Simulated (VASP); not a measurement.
# Native point defects of ZnAu, part 4 of 6

Aim: formation energies of the vacancies and antisites of ZnAu, in the two limits of its composition. The start is a cell from a database of measured crystal structures.

VASP 6.6.1, plane waves and PAW; the level of theory is named at each step.

So far. Step 5 (Reference Zn): The run ended after 22 ionic steps, 0.056 eV below its first step, once forces and stress met EDIFFG = -0.02. Step 5 (Reference Zn): Energy at zero smearing: -3.18518 eV.

## 6. The defect cell, 53 atoms, defect Zn vacancy

This step: PBEsol; plane waves and PAW (Au, Zn) (VASP 6.6.1).

System of this step: Zn26Au27. The cell holds 53 atoms: 27 Au and 26 Zn. Its edges and angles: a = 9.374 Å, b = 9.374 Å, c = 9.374 Å, α = 90.0°, β = 90.0°, γ = 90.0°. It derives from ZnAu. Nearest the centre at fractional (0.167, 0.167, 0.167): Au14 at 2.71 Å, Au5 at 2.71 Å, Au11 at 2.71 Å, Au13 at 2.71 Å, Au4 at 2.71 Å, Au10 at 2.71 Å, Au2 at 2.71 Å, Au1 at 2.71 Å.

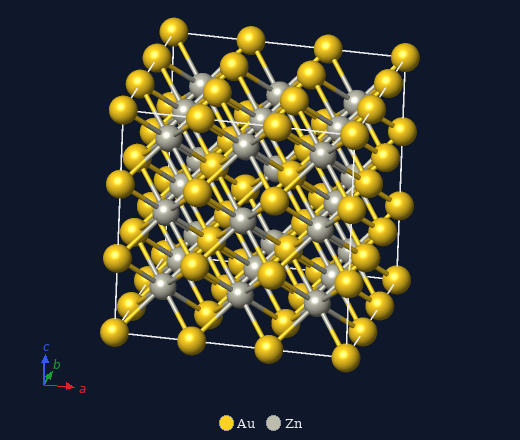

The cell of this step (gold yellow, zinc light grey). Some periodic images of atoms are drawn too.

The host is treated as a metal, since its gap is under 0.3 eV or closed. The run keeps 48 symmetry operations, which cuts the number of k-points but bars distortions that break them. The atoms relax at the host's fixed cell.

Input file INCAR:

```
SYSTEM = Zn26Au27
PREC = Normal
ENCUT = 300
EDIFF = 1E-05
NELM = 120
ISMEAR = 1
SIGMA = 0.2
LREAL = Auto
ALGO = Fast
GGA = PS
NBANDS = 360
LASPH = .TRUE.
LORBIT = 11
LWAVE = .FALSE.
LCHARG = .TRUE.
KPAR = 4
NCORE = 2
IBRION = 2
NSW = 50
ISIF = 2
EDIFFG = -0.03
POTIM = 0.4
MAXMIX = 40
ISYM = 2
```

Input file POSCAR:

```
Zn26Au27
1.0
    9.3744791451      0.0000000000      0.0000000000
    0.0000000000      9.3744791451      0.0000000000
    0.0000000000      0.0000000000      9.3744791451
Au Zn
27 26
Direct
    0.0000000000      0.0000000000      0.0000000000
    0.0000000000      0.0000000000      0.3333333300
    0.0000000000      0.0000000000      0.6666666700
    0.0000000000      0.3333333300      0.0000000000
    0.0000000000      0.3333333300      0.3333333300
    0.0000000000      0.3333333300      0.6666666700
    0.0000000000      0.6666666700      0.0000000000
    0.0000000000      0.6666666700      0.3333333300
    0.0000000000      0.6666666700      0.6666666700
    0.3333333300      0.0000000000      0.0000000000
    0.3333333300      0.0000000000      0.3333333300
    0.3333333300      0.0000000000      0.6666666700
    0.3333333300      0.3333333300      0.0000000000
    0.3333333300      0.3333333300      0.3333333300
    0.3333333300      0.3333333300      0.6666666700
    0.3333333300      0.6666666700      0.0000000000
    0.3333333300      0.6666666700      0.3333333300
    0.3333333300      0.6666666700      0.6666666700
    0.6666666700      0.0000000000      0.0000000000
    0.6666666700      0.0000000000      0.3333333300
    0.6666666700      0.0000000000      0.6666666700
    0.6666666700      0.3333333300      0.0000000000
    0.6666666700      0.3333333300      0.3333333300
    0.6666666700      0.3333333300      0.6666666700
    0.6666666700      0.6666666700      0.0000000000
    0.6666666700      0.6666666700      0.3333333300
    0.6666666700      0.6666666700      0.6666666700
    0.1666666700      0.1666666700      0.5000000000
    0.1666666700      0.1666666700      0.8333333300
    0.1666666700      0.5000000000      0.1666666700
    0.1666666700      0.5000000000      0.5000000000
    0.1666666700      0.5000000000      0.8333333300
    0.1666666700      0.8333333300      0.1666666700
    0.1666666700      0.8333333300      0.5000000000
    0.1666666700      0.8333333300      0.8333333300
    0.5000000000      0.1666666700      0.1666666700
    0.5000000000      0.1666666700      0.5000000000
    0.5000000000      0.1666666700      0.8333333300
    0.5000000000      0.5000000000      0.1666666700
    0.5000000000      0.5000000000      0.5000000000
    0.5000000000      0.5000000000      0.8333333300
    0.5000000000      0.8333333300      0.1666666700
    0.5000000000      0.8333333300      0.5000000000
    0.5000000000      0.8333333300      0.8333333300
    0.8333333300      0.1666666700      0.1666666700
    0.8333333300      0.1666666700      0.5000000000
    0.8333333300      0.1666666700      0.8333333300
    0.8333333300      0.5000000000      0.1666666700
    0.8333333300      0.5000000000      0.5000000000
    0.8333333300      0.5000000000      0.8333333300
    0.8333333300      0.8333333300      0.1666666700
    0.8333333300      0.8333333300      0.5000000000
    0.8333333300      0.8333333300      0.8333333300
```

Input file KPOINTS:

```
Automatic mesh
0
Monkhorst-Pack
3 3 3
0 0 0
```

The projector-augmented-wave data sets are Au and Zn (PBE family, release 64).

Started as:

```sh
$ mpirun -np 8 vasp_std
```

Output:

```text
[banner, memory and clock lines left out]
running    8 mpi-ranks, on    1 nodes
 distrk:  each k-point on    2 cores,    4 groups
 distr:  one band on    2 cores,    1 groups

 POSCAR found type information on POSCAR AuZn
 POSCAR found :  2 types and      53 ions
 [... a notice as in an earlier step ...]

 LDA part: xc-table for (Slater+PW92), standard interpolation
 POSCAR, INCAR and KPOINTS ok, starting setup
 FFT: planning ... GRIDC
 FFT: planning ... GRID_SOFT
 FFT: planning ... GRID
 WAVECAR not read
 entering main loop
       N       E                     dE             d eps       ncg     rms          rms(c)
DAV:   1     0.536253483955E+04    0.53625E+04   -0.18586E+05  2880   0.156E+03
DAV:   2     0.636859547314E+03   -0.47257E+04   -0.44998E+04  2880   0.440E+02
DAV:   3    -0.129130618358E+03   -0.76599E+03   -0.70850E+03  2936   0.159E+02
DAV:   4    -0.172725999220E+03   -0.43595E+02   -0.42413E+02  3144   0.435E+01
DAV:   5    -0.173549065449E+03   -0.82307E+00   -0.81827E+00  3056   0.520E+00    0.468E+01
RMM:   6    -0.159330169268E+03    0.14219E+02   -0.45571E+01  2880   0.140E+01    0.294E+01
RMM:   7    -0.158669768531E+03    0.66040E+00   -0.41849E+00  2880   0.324E+00    0.132E+01
RMM:   8    -0.158482885468E+03    0.18688E+00   -0.74774E-01  2880   0.157E+00    0.158E+00
RMM:   9    -0.158461088683E+03    0.21797E-01   -0.88256E-02  2880   0.664E-01    0.513E-01
RMM:  10    -0.158462541015E+03   -0.14523E-02   -0.41978E-02  2890   0.310E-01    0.516E-01
RMM:  11    -0.158461409003E+03    0.11320E-02   -0.88087E-03  2883   0.172E-01    0.650E-02
RMM:  12    -0.158461464516E+03   -0.55513E-04   -0.14452E-03  2970   0.757E-02    0.601E-02
RMM:  13    -0.158461479566E+03   -0.15050E-04   -0.27094E-04  3065   0.315E-02    0.302E-02
RMM:  14    -0.158461478616E+03    0.95065E-06   -0.56165E-05  2221   0.128E-02
   1 F= -.15846148E+03 E0= -.15846384E+03  d E =-.158461E+03
 curvature:   0.00 expect dE= 0.000E+00 dE for cont linesearch  0.000E+00
 trial: gam= 0.00000 g(F)=  0.484E-01 g(S)=  0.000E+00 ort = 0.000E+00 (trialstep = 0.100E+01)
 search vector abs. value=  0.484E-01
 bond charge predicted
       N       E                     dE             d eps       ncg     rms          rms(c)
DAV:   1    -0.158496387015E+03   -0.34907E-01   -0.10845E+01  3016   0.520E+00    0.272E-01
RMM:   2    -0.158503690056E+03   -0.73030E-02   -0.71748E-02  2880   0.579E-01    0.205E-01
RMM:   3    -0.158504514339E+03   -0.82428E-03   -0.12005E-02  2891   0.228E-01    0.158E-01
RMM:   4    -0.158504514381E+03   -0.42142E-07   -0.25704E-03  2897   0.118E-01    0.991E-02
RMM:   5    -0.158504467782E+03    0.46599E-04   -0.11686E-03  2880   0.766E-02    0.345E-02
RMM:   6    -0.158504469703E+03   -0.19214E-05   -0.25708E-04  2901   0.389E-02    0.184E-02
RMM:   7    -0.158504476122E+03   -0.64183E-05   -0.96058E-05  2761   0.205E-02
   2 F= -.15850448E+03 E0= -.15850802E+03  d E =-.429975E-01
[... from here on, the cycles between the ionic steps are left out ...]
   3 F= -.15855380E+03 E0= -.15855942E+03  d E =-.923241E-01
   4 F= -.15854251E+03 E0= -.15855210E+03  d E =-.810357E-01
   5 F= -.15856740E+03 E0= -.15857463E+03  d E =-.105922E+00
   6 F= -.15856741E+03 E0= -.15857486E+03  d E =-.105935E+00
   7 F= -.15858153E+03 E0= -.15858928E+03  d E =-.141154E-01
   8 F= -.15860232E+03 E0= -.15861101E+03  d E =-.349014E-01
   9 F= -.15860305E+03 E0= -.15861194E+03  d E =-.356381E-01
  10 F= -.15861031E+03 E0= -.15861898E+03  d E =-.725727E-02
  11 F= -.15861728E+03 E0= -.15862540E+03  d E =-.142272E-01
  12 F= -.15862233E+03 E0= -.15863067E+03  d E =-.505591E-02
  13 F= -.15862365E+03 E0= -.15863206E+03  d E =-.636866E-02
 curvature:  -2.96 expect dE=-0.254E-02 dE for cont linesearch -0.388E-03
 ZBRENT: increasing intervall
 opt :   4.1683  next Energy=  -158.624386 (dE=-0.711E-02)
 bond charge predicted
       N       E                     dE             d eps       ncg     rms          rms(c)
DAV:   1    -0.158621466752E+03    0.21746E-02   -0.40641E+00  2880   0.283E+00    0.130E-01
RMM:   2    -0.158624555699E+03   -0.30889E-02   -0.26814E-02  2880   0.388E-01    0.883E-02
RMM:   3    -0.158624971646E+03   -0.41595E-03   -0.46470E-03  2882   0.144E-01    0.603E-02
RMM:   4    -0.158625076776E+03   -0.10513E-03   -0.11840E-03  3479   0.668E-02    0.455E-02
RMM:   5    -0.158625101446E+03   -0.24670E-04   -0.26430E-04  2360   0.249E-02    0.391E-02
RMM:   6    -0.158625106384E+03   -0.49374E-05   -0.62891E-05  1978   0.124E-02
  14 F= -.15862511E+03 E0= -.15863366E+03  d E =-.782741E-02
 curvature:  -5.63 expect dE=-0.355E-02 dE for cont linesearch -0.237E-04
 trial: gam= 0.03513 g(F)=  0.630E-03 g(S)=  0.000E+00 ort =-0.179E-03 (trialstep = 0.237E+01)
 search vector abs. value=  0.627E-03
 reached required accuracy - stopping structural energy minimisation
```

Wall time 7.1 min (8 MPI ranks of AMD EPYC 7R43, shared host); peak memory 2.5 GiB.

From OUTCAR (step 6):

```text
   NELECT =     609.0000    total number of electrons

 E-fermi :   7.0431

 k-point     1 :       0.0000    0.0000    0.0000
  band No.  band energies     occupation
    ...
    297       6.1628      2.00000
    298       6.3197      2.00000
    299       7.0663      0.80527
    300       7.0663      0.80527
    301       7.0664      0.80482
    302       7.1602      0.17330
    303       7.1602      0.17330
    304       7.2297     -0.03338
    305       7.2489     -0.05575
    306       7.2489     -0.05575
    ...

  Total       -4.6976723     -4.6976723     -4.6976723      0.0000000      0.0000000      0.0000000
  in kB       -9.1359110     -9.1359110     -9.1359110      0.0000000      0.0000000      0.0000000
  external PRESSURE =      -9.1359110 kB  Pullay stress =       0.0000000 kB

 POSITION                                       TOTAL-FORCE (eV/Angst)
 -----------------------------------------------------------------------------------
      0.06515      0.06515      0.06515         0.015510      0.015510      0.015510
      0.06515      0.06515      3.05968         0.015510      0.015510     -0.015510
      9.36095      9.36095      6.24965         0.013412      0.013412     -0.000000
      0.06515      3.05968      0.06515         0.015510     -0.015510      0.015510
      0.06515      3.05968      3.05968         0.015510     -0.015510     -0.015510
      9.36095      3.13835      6.24965         0.013412     -0.013412     -0.000000
      9.36095      6.24965      9.36095         0.013412      0.000000      0.013412
      9.36095      6.24965      3.13835         0.013412      0.000000     -0.013412
      9.37043      6.24965      6.24965         0.015035      0.000000     -0.000000
      3.05968      0.06515      0.06515        -0.015510      0.015510      0.015510
      3.05968      0.06515      3.05968        -0.015510      0.015510     -0.015510
      3.13835      9.36095      6.24965        -0.013412      0.013412     -0.000000
      3.05968      3.05968      0.06515        -0.015510     -0.015510      0.015510
      3.05968      3.05968      3.05968        -0.015510     -0.015510     -0.015510
      3.13835      3.13835      6.24965        -0.013412     -0.013412     -0.000000
      3.13835      6.24965      9.36095        -0.013412      0.000000      0.013412
      3.13835      6.24965      3.13835        -0.013412      0.000000     -0.013412
      3.12888      6.24965      6.24965        -0.015035      0.000000     -0.000000
      6.24965      9.36095      9.36095         0.000000      0.013412      0.013412
      6.24965      9.36095      3.13835         0.000000      0.013412     -0.013412
      6.24965      9.37043      6.24965         0.000000      0.015035     -0.000000
      6.24965      3.13835      9.36095         0.000000     -0.013412      0.013412
      6.24965      3.13835      3.13835         0.000000     -0.013412     -0.013412
      6.24965      3.12888      6.24965         0.000000     -0.015035     -0.000000
[...]
-----------------------------------------------------------------------------------
    total drift:                               -0.023367     -0.023200     -0.021892

  FREE ENERGIE OF THE ION-ELECTRON SYSTEM (eV)
  ---------------------------------------------------
  free  energy   TOTEN  =      -158.6251063838 eV

  energy  without entropy=     -158.6507528549  energy(sigma->0) =     -158.63365521

[... 7 parts as in an earlier step ...]

[... 9 further parts left out ...]
```

The steps of the relaxation:

```csv
step,energy less that of the first step (eV),largest force (eV/Å)
1,0.0000,0.2922
2,-0.0430,0.2345
3,-0.0923,0.1612
4,-0.0810,0.3052
5,-0.1059,0.1015
6,-0.1059,0.1196
7,-0.1200,0.1126
8,-0.1408,0.0909
9,-0.1416,0.0864
10,-0.1488,0.0482
11,-0.1558,0.0697
12,-0.1609,0.0495
13,-0.1622,0.0399
14,-0.1636,0.0269
```

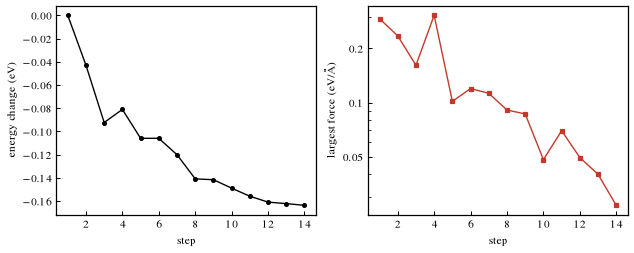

Energy and largest force along the relaxation.

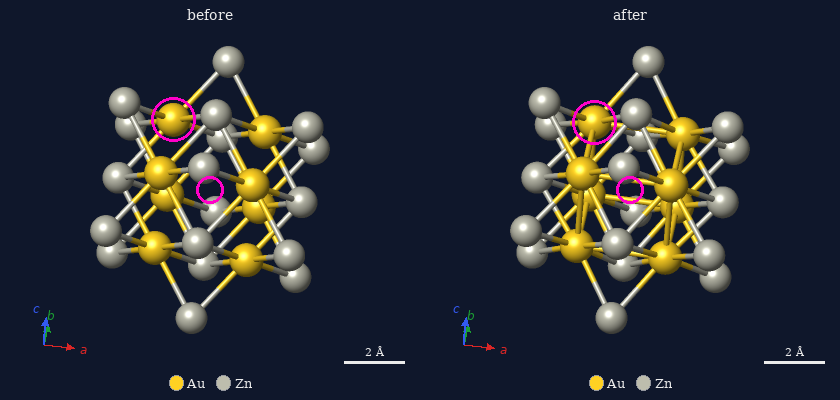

Before and after: the atoms that start within 5 Å of the centre. Au5, which moves most, is ringed if it is among them. A ring with no atom in it marks the empty centre.

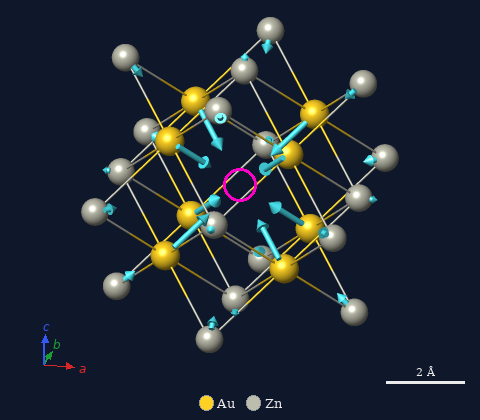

Displacements in the relaxation near the centre, exaggerated; the longest in the cell stands for 0.11 Å. A ring marks the centre wherever it is empty.

The atoms that moved most (Å):

```csv
atom,dx,dy,dz,length
Au14,-0.065,-0.065,-0.065,0.113
Au13,-0.065,-0.065,0.065,0.113
Au11,-0.065,0.065,-0.065,0.113
Au5,0.065,-0.065,-0.065,0.113
Au1,0.065,0.065,0.065,0.113
Au10,-0.065,0.065,0.065,0.113
Au4,0.065,-0.065,0.065,0.113
Au2,0.065,0.065,-0.065,0.113
```

This step gave:

* electrons: 609
* free energy (TOTEN): -158.6251 eV
* energy at zero smearing: -158.6337 eV
* Fermi energy: 7.043 eV

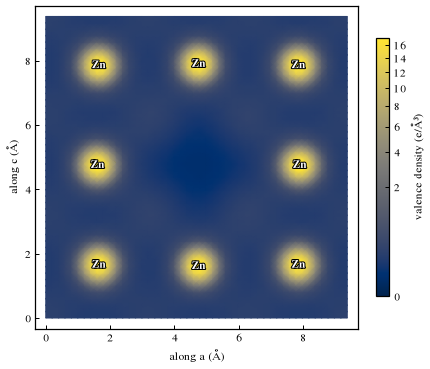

Valence density in the ac plane at fractional y = 0.167, through the centre, with atoms of Zn within 0.45 Å of it. It is the smooth field of the valence electrons, not physical close to the nuclei. The colour scale is stretched toward low values.

The run ended after 14 ionic steps, 0.164 eV below its first step, once the forces on the free atoms met EDIFFG = -0.03.

The 8 first neighbours (Au) lie 2.71 Å from the site in the perfect crystal and 2.59 Å on average after the relaxation (-4.2 %).

## 7. Energies of this defect, 53 atoms, defect vacancy, element Zn

This step: point defect, PBEsol; plane waves and PAW (VASP 6.6.1).

Derived from the runs above.

Numbers from this step:

```
formation energy of the neutral defect : 0.4502 eV
host formation enthalpy                : -0.2095 eV/atom
```

Formation energy:

```csv
formation energy (eV),largest move (Å)
0.4502,0.1128
```

The formation energy is the energy of the relaxed defect cell less that of the perfect cell, with each removed atom booked to its reference and each added atom taken from it.

References, in eV an atom: Au -3.939 (crystal Fm-3m) and Zn -1.593 (crystal P6_3/mmc). They were run at the supercell's cutoff and functional, without U, and count each element from its own phase.

(Part 4 of 6 ends here.)

[Lines on the potential files, build, host, timing and source positions are cut from VASP's logs without a mark.]

[Logs are printed without paths, hosts, clocks, repeated set-up lines and the standing remarks that a program may print on its own settings, such as how far it seeks lower states.]

[Hosts, paths, dates, database ids (printed as entryN), source tags and the programs' standing remarks are cut or masked in the printed files.]

[Runs that stopped without an error message from VASP are left out.]

[In band tables of VASP the shares of atoms and orbitals are scaled to a sum of 1 inside the atoms' spheres.]
